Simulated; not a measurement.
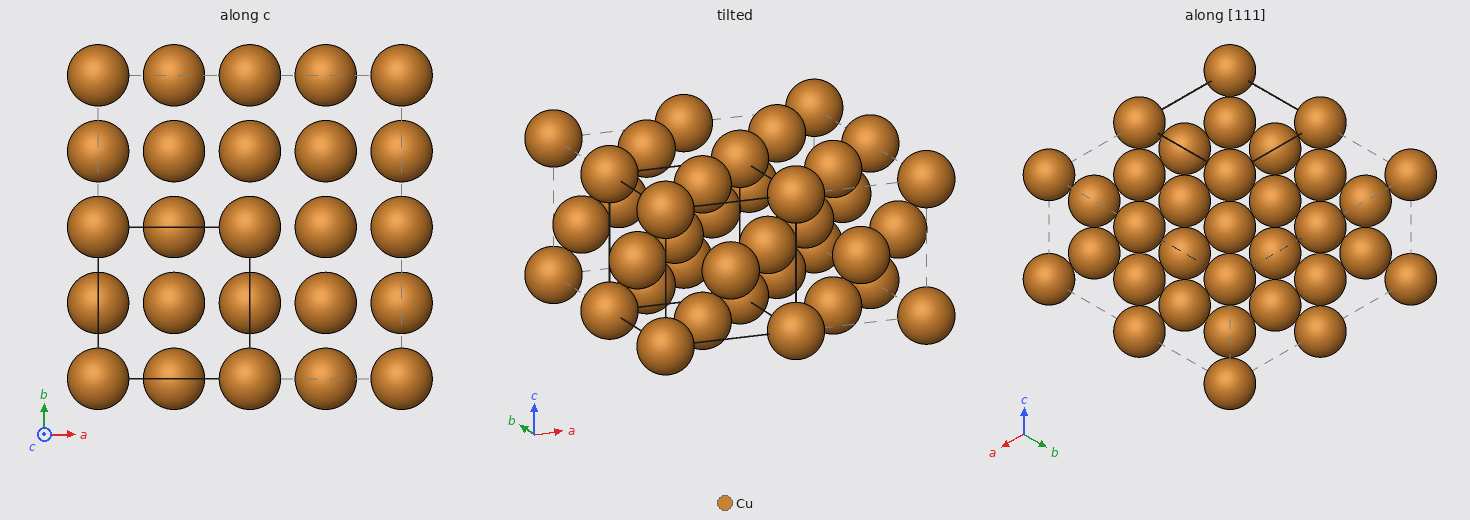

This spheres-only model is shown along the c axis, slightly off an axis and along [111]. The drawing covers 2×2×1 cells, and the solid lines enclose one conventional unit cell.

The element is copper. The atoms follow space group Fm-3m (No. 225); the Bravais lattice is face-centred cubic. Prototype: face-centred cubic (Cu type). The cell holds four atoms. Each Cu atom is coordinated by twelve Cu in a cuboctahedral arrangement.

The structure was taken from a structure based on an entry of the Materials Project. The picture shows the end point of a geometry optimisation with DFT PBE, scalar-relativistic, plane waves, PAW.

Run time: a run of the PBE cell relaxation behind this needed 1.5 s of wall time on 8 threads of AMD EPYC 9R45 (Zen 5), with a peak memory of 0.41 GiB. The host was shared with other jobs. The program was a development build.
